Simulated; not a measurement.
# How much light KZnF₃ reflects

KZnF₃ (space group Pm3̄m, No. 221), a = 4.050 Å. The run used PBE, for independent particles, on a mesh of 6 × 6 × 6 k-points, with Gaussian lines of 0.33 eV full width. The curve follows from the dielectric function.

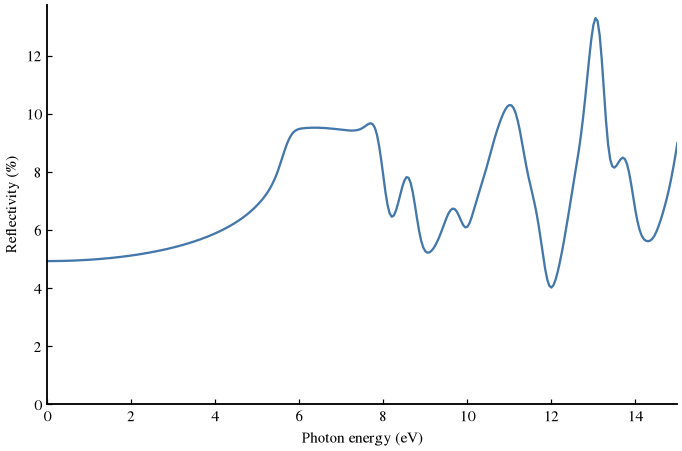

At normal incidence a surface in air reflects 5.1 % of light of 2.0 eV. In the range shown reflectivity peaks at 13.1 eV with 13 %.

Small bumps, above all near the onset, can be left over from the k-mesh. Excitons, which would raise the index near the gap, are left out. Local fields are left out too. The smallest gap of all, 3.86 eV on the mesh, is indirect; the weak absorption that sets in there needs phonons and is missing here. PBE as a rule gives too small a gap, and with it too large a refractive index.

Unless a measurement is named, the values are calculated.

Run time: 33 s on 2 threads of Arm Neoverse V2, shared host (SCF and optical response, PBE, KZnF3, 5 atoms, k-mesh 6×6×6, cutoff 420 eV, dense mesh 6×6×6).
